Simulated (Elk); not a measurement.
# AgBr: what the settings do to the optical spectrum

Settings are changed, step by step, from a base run on AgBr. The cell comes from an older database entry, whose edges can differ from later determinations, mostly by under a per cent.

Main program and level: Elk 11.2.3 (patched build); DFT, PBE, all-electron APW+lo, Dirac cores, scalar-relativistic bands, independent-particle optical response without local fields.

The database entry behind the starting cell differs from later determinations by our own check (about 0.6 % short of the room-temperature cell), so it need not match the best structure at ambient conditions.

**1. The starting structure**

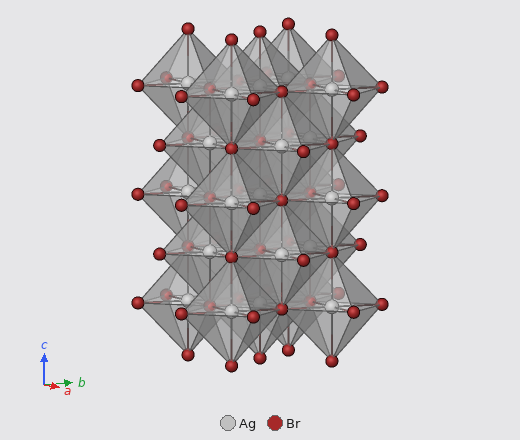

The starting structure, seen slightly off an axis (silver light grey, bromine red). 1×1×2 cells are drawn. This picture shows the conventional cell, with its axes. Some periodic images of atoms are drawn too.

Coordinates:

```cif
data_structure
_symmetry_space_group_name_H-M 'Fm-3m'
_symmetry_Int_Tables_number 225
_cell_length_a 5.7403
_cell_length_b 5.7403
_cell_length_c 5.7403
_cell_angle_alpha 90.000
_cell_angle_beta 90.000
_cell_angle_gamma 90.000
_cell_volume 189.15
loop_
_atom_site_label
_atom_site_type_symbol
_atom_site_symmetry_multiplicity
_atom_site_Wyckoff_symbol
_atom_site_fract_x
_atom_site_fract_y
_atom_site_fract_z
_atom_site_occupancy
Ag1 Ag 4 a 0.00000 0.00000 0.00000 1
Br1 Br 4 b 0.50000 0.00000 0.00000 1
```

**2. Ground state**

The self-consistent density comes first; it also tells whether there is a gap, which decides the occupations and the need for a Drude term.

This step: DFT, PBE, all-electron APW+lo, Dirac cores, scalar-relativistic bands, ground state (Elk 11.2.3 (patched build)).

The input, elk.in:

```
tasks
  0
  120

xctype
  20

nempty
  14

lorbcnd
  .true.

rgkmax
  7.0

swidth
  0.0018375

maxscl
  100

epsengy
  1e-05

sppath
  './'

avec
  0.000000000000 5.423797436595 5.423797436595
  5.423797436595 0.000000000000 5.423797436595
  5.423797436595 5.423797436595 0.000000000000

atoms
  2
  'Ag.in'
  1
  0.000000000000 0.000000000000 0.000000000000   0.000 0.000 0.000
  'Br.in'
  1
  0.500000000000 0.500000000000 0.500000000000   0.000 0.000 0.000

ngridk
  10 10 10
```

Started as:

```sh
> OMP_NUM_THREADS=4 elk
```

Numbers of over 12 decimals in the logs are rounded to 6 here.

The log of the run:

```text
┌─────────────────────────┐
│ Elk code version 11.2.3 │
└─────────────────────────┘

All units are atomic (Hartree, Bohr, etc.)

┌─────────────────────────────────────────────────┐
│ Ground-state run starting from atomic densities │
└─────────────────────────────────────────────────┘

Lattice vectors :
   0.000000000       5.423797437       5.423797437
   5.423797437       0.000000000       5.423797437
   5.423797437       5.423797437       0.000000000

Reciprocal lattice vectors :
 -0.5792238170      0.5792238170      0.5792238170
[...]
Charges :
 core                        :    46.00000000
 valence                     :    36.00000000
 interstitial                :    2.735797889
 muffin-tins (core leakage)
  species : 1 (Ag)
   atom 1                    :    45.79129256     ( -0.3322592619E-06)
  species : 2 (Br)
   atom 1                    :    33.47290955     (  0.2278959565E-04)
 total in muffin-tins        :    79.26420211
 total calculated charge     :    81.99969779
 total charge                :    82.00000000
 error                       :   0.3022116529E-03

┌──────────────────────────────┐
│ Self-consistent loop stopped │
└──────────────────────────────┘

Wrote STATE.OUT
[key lines of the parts left out:]
total energy                :     -7923.9663347227
```

The job ended after 10 s (4 threads of Arm Neoverse V2, shared host; peak memory 0.11 GiB).

Read-outs, printed or worked out from the files:

| Property | Result |
| --- | --- |
| total energy | -7924 Ha |
| Fermi energy | 3.694 eV |
| DOS at the Fermi level | 7.39e-4 states/eV/cell |
| gap on the k-mesh | 0.6355 eV |
| direct gap on the mesh | 2.585 eV |

There is a gap, 0.64 eV on this mesh (points off the mesh can give less), so no carriers' term is needed.

**3. Independent particles**

The spectrum is a sum over vertical transitions between filled and empty bands at the fixed density, so many empty bands are needed.

This step: DFT, PBE, all-electron APW+lo, Dirac cores, scalar-relativistic bands, independent-particle optical response without local fields (Elk 11.2.3 (patched build)).

elk.in, as its differences from that of step 2:

```diff
@@ -1,4 +1,6 @@
 tasks
-  0
-  120
+  121
+
+optcomp
+  1 1
 
@@ -17,9 +19,7 @@
 swidth
-  0.0018375
+  0.0036749
 
-maxscl
-  100
-
-epsengy
-  1e-05
+wplot
+  400 100 0
+  0.0 0.80849
```

Started as:

```sh
> OMP_NUM_THREADS=4 elk
```

The log of the run:

```text
┌─────────────────────────────────┐
│ Elk code version 11.2.3 started │
└─────────────────────────────────┘

Info(readinput): the functional depends on the density's gradient
 muffin-tin radial points multiplied by    2.00000
 (not where nrmtscf is given)

┌────────────────────┐
│ Current task : 121 │
└────────────────────┘

Info(dielectric):
 dielectric tensor written to EPSILON_ij.OUT
 optical conductivity written to SIGMA_ij.OUT
 for components
  i = 1, j = 1

┌──────────────────┐
│ Elk code stopped │
└──────────────────┘
```

Elapsed: 1.8 s, on 4 threads; peak memory 0.04 GiB.

Numbers from this step:

```
electronic dielectric constant ε∞, mean over x, y and z (by symmetry where fewer were run) : 6.329
main peak of Im epsilon, first axis                                                        : 4.372 eV
```

The Im ε, E ∥ x has structure finer than the step of the table below, so its rows give means over 1 eV, whole bins alone (the curve runs from 0 to 21.9 eV). Peaks (eV: height): 4.3: 13.1, 6.3: 5.71, 7.9: 5.45.

Values under the direct gap are tails of Lorentzian lines. Table of Im ε, E ∥ x by photon energy; means over each step:

```
photon energy (eV)  Im ε, E ∥ x
                 1       0.0500
                 2        0.219
                 3         2.29
                 4         8.16
                 5         7.44
                 6         4.73
                 7         3.77
                 8         4.74
                 9         3.78
                10         3.83
                11         2.91
                12         2.11
                13         1.13
                14         1.01
                15         1.07
                16         1.01
                17        0.952
                18        0.981
                19        0.894
                20        0.751
                21        0.592
```

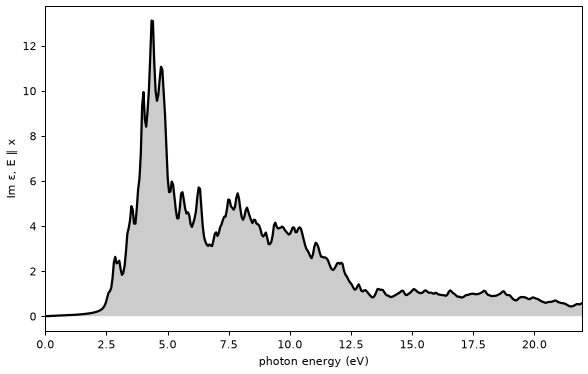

Im ε, E ∥ x against photon energy.

**4. RPA with local fields**

Local fields let the induced charge screen the field inside the cell, which as a rule lowers ε, most along directions where the density is uneven.

This step: DFT, PBE, all-electron APW+lo, Dirac cores, scalar-relativistic bands, RPA, optical limit (Elk 11.2.3 (patched build)).

elk.in, as its differences from that of step 3:

```diff
@@ -1,3 +1,9 @@
 tasks
-  121
+  320
+
+fxctype
+  1
+
+gmaxrf
+  2.2
```

Started as:

```sh
> OMP_NUM_THREADS=4 elk
```

The log of the run:

```text
┌─────────────────────────────────┐
│ Elk code version 11.2.3 started │
└─────────────────────────────────┘

Info(readinput): the functional depends on the density's gradient
 muffin-tin radial points multiplied by    2.00000
 (not where nrmtscf is given)

┌────────────────────┐
│ Current task : 320 │
└────────────────────┘

Info(tddftlr):
 Dielectric tensor written to EPSILON_TDDFT_ij.OUT
 Inverse written to EPSINV_TDDFT_ij.OUT
 Macroscopic part written to EPSM_TDDFT_ij.OUT
 for components
  i = 1, j = 1

 Faraday angle parameters Δδ and Δβ written to FARADAY.OUT
 MOKE Kerr angle written to KERR_TDDFT.OUT
 Magnetic linear dichroism (MLD) spectrum written to MLD.OUT

 Note that the q-vector is zero and therefore the head of the
 tensor is a 3 × 3 matrix and the wings are 3 × ngrf matrices

┌──────────────────┐
│ Elk code stopped │
└──────────────────┘
```

Run time: 7 min. Hardware: 4 threads; peak memory 0.11 GiB; 25 min of CPU time.

Numbers from this step:

| Item | Value |
| --- | --- |
| electronic dielectric constant ε∞, mean over x, y and z (by symmetry where fewer were run) | 5.888 |
| main peak of Im epsilon, first axis | 4.379 eV |

The runs together. The Im ε by photon energy; read off at these points:

```
photon energy (eV)  base run  RPA with local fields
               0.0         0                      -
               1.0    0.0479                 0.0456
               2.0     0.168                  0.161
               3.0      2.43                   2.41
               4.0      9.78                   9.44
               4.3      11.8                   11.0
               4.4      13.1                   12.5
               4.7      10.8                   10.2
               5.0      6.27                   6.21
               5.6      5.49                   5.16
               6.0      3.97                   3.61
               6.3      5.68                   4.98
               7.0      3.68                   3.05
               8.0      4.60                   3.88
               9.0      3.68                   2.80
              10.0      3.65                   2.66
              11.0      3.08                   2.16
              12.0      2.36                   2.01
              13.0      1.12                   1.35
              14.0     0.916                  0.880
              15.0      1.13                  0.936
              16.0      1.03                  0.930
              17.0     0.833                  0.649
              18.0      1.09                  0.871
              19.0     0.914                  0.751
              20.0     0.813                  0.906
              21.0     0.617                  0.828
```

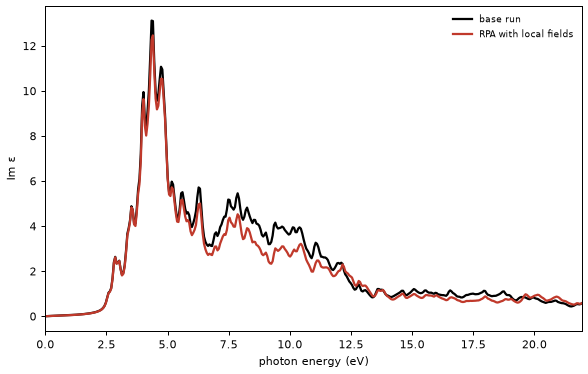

Im ε against photon energy.

ε∞ goes from 6.33 to 5.89 and the main peak hardly moves (4.372 to 4.379 eV), at 37 times the base run's time with the bands' step included (this step alone took 7 min, against 1.8 s).

**5. ALDA kernel**

ALDA on top of RPA lets exchange and correlation respond too.

This step: DFT, PBE, all-electron APW+lo, Dirac cores, scalar-relativistic bands, linear-response TDDFT with the ALDA kernel, optical limit (Elk 11.2.3 (patched build)).

elk.in, as its differences from that of step 4:

```diff
@@ -4,3 +4,3 @@
 fxctype
-  1
+  3
```

Started as:

```sh
> OMP_NUM_THREADS=4 elk
```

The log of the run:

```text
┌─────────────────────────────────┐
│ Elk code version 11.2.3 started │
└─────────────────────────────────┘

Info(readinput): the functional depends on the density's gradient
 muffin-tin radial points multiplied by    2.00000
 (not where nrmtscf is given)

┌────────────────────┐
│ Current task : 320 │
└────────────────────┘

Info(tddftlr):
 Dielectric tensor written to EPSILON_TDDFT_ij.OUT
 Inverse written to EPSINV_TDDFT_ij.OUT
 Macroscopic part written to EPSM_TDDFT_ij.OUT
 for components
  i = 1, j = 1

 Faraday angle parameters Δδ and Δβ written to FARADAY.OUT
 MOKE Kerr angle written to KERR_TDDFT.OUT
 Magnetic linear dichroism (MLD) spectrum written to MLD.OUT

 Note that the q-vector is zero and therefore the head of the
 tensor is a 3 × 3 matrix and the wings are 3 × ngrf matrices

┌──────────────────┐
│ Elk code stopped │
└──────────────────┘
```

The job ended after 6.9 min (4 threads; peak memory 0.1 GiB).

Read-outs, printed or worked out from the files:

* electronic dielectric constant ε∞, mean over x, y and z (by symmetry where fewer were run): 6.039
* main peak of Im epsilon, first axis: 4.375 eV

The Im ε has structure finer than the step of the table below, so its rows give means over 1 eV, whole bins alone (the curve runs from 0.0550 to 21.9 eV). Peaks (eV: height): RPA with local fields 4.0: 9.63, 4.4: 12.5, 7.9: 4.52; ALDA kernel 4.0: 9.96, 4.4: 12.7, 7.9: 4.67.

The runs together. Im ε against photon energy; means over each step:

```
photon energy (eV)  RPA with local fields  ALDA kernel
                 1                 0.0477       0.0496
                 2                  0.212        0.222
                 3                   2.26         2.40
                 4                   7.80         8.10
                 5                   7.18         7.19
                 6                   4.30         4.34
                 7                   3.17         3.26
                 8                   3.91         4.04
                 9                   2.83         3.06
                10                   2.94         3.27
                11                   2.34         2.44
                12                   1.97         2.00
                13                   1.30         1.25
                14                  0.941        0.956
                15                  0.894        0.930
                16                  0.853        0.883
                17                  0.714        0.759
                18                  0.729        0.778
                19                  0.688        0.778
                20                  0.867        0.857
                21                  0.727        0.699
```

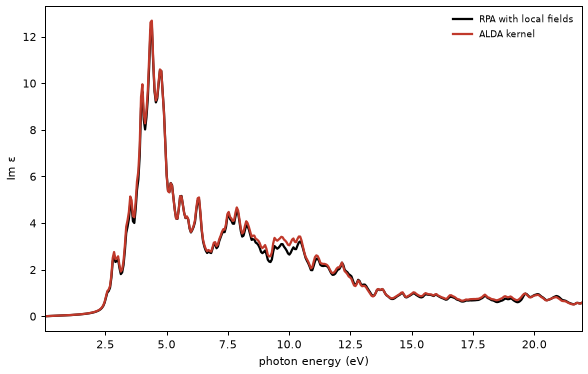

Im ε against photon energy.

Against “RPA with local fields”: ε∞ goes from 5.89 to 6.04 and the main peak stays at 4.38 eV, at about the same cost with the bands' step included (this step alone took 6.9 min, against 7 min).

**6. Cost and result**

Times include the step that made the bands; memory is that of the last step alone.

Times are for 4 threads of Arm Neoverse V2, shared host. The series side by side:

```
no.                    run  electronic dielectric constant ε∞, mean over x, y and z (by symmetry where fewer were run)  main peak of Im epsilon, first axis (eV)     time  memory (GiB)
  1  independent particles                                                                                       6.329                                     4.372     12 s          0.04
  2  RPA with local fields                                                                                       5.888                                     4.379  7.2 min          0.11
  3            ALDA kernel                                                                                       6.039                                     4.375    7 min           0.1
```

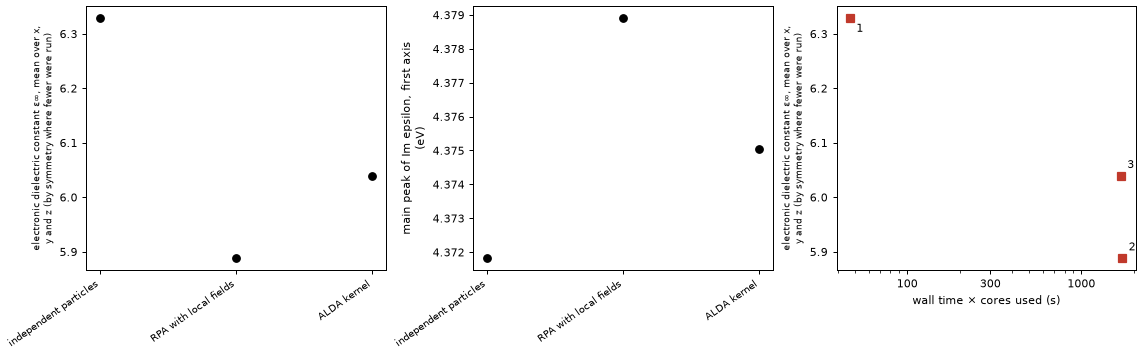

The series as plots; the last panel sets the first result against cost, with the runs numbered as in the table.

**7. Results**

- electronic dielectric constant ε∞, mean over x, y and z (by symmetry where fewer were run) (independent particles): 6.33
- main peak of Im epsilon, first axis: 4.37 eV

In words: ε∞ moves most in “RPA with local fields” (-7 %) and “ALDA kernel, local fields included” (-5 %). On the mesh the gap is 0.64 eV and the least direct gap 2.58 eV, so on this mesh the band edges lie at different points. Across the runs of step 6 the electronic dielectric constant ε∞, mean over x, y and z (by symmetry where fewer were run) runs from 5.89 (RPA with local fields) to 6.33 (independent particles), while the wall time spans a factor of 37. In the base spectrum excitons and phonon-assisted transitions are missing, and so are local fields; PBE gaps are as a rule too small, which pulls the onset down and ε∞ up. The sum runs over mesh points, so small or evenly spaced maxima can still be ripples of the mesh.

[Machine, clock and banner lines and Python warnings are left out of the logs.]

[Logs are printed without paths, hosts, clocks, repeated set-up lines and the standing remarks that a program may print on its own settings, such as how far it seeks lower states.]

[Hosts, paths, dates, database ids (printed as entryN), source tags and the programs' standing remarks are cut or masked in the printed files.]
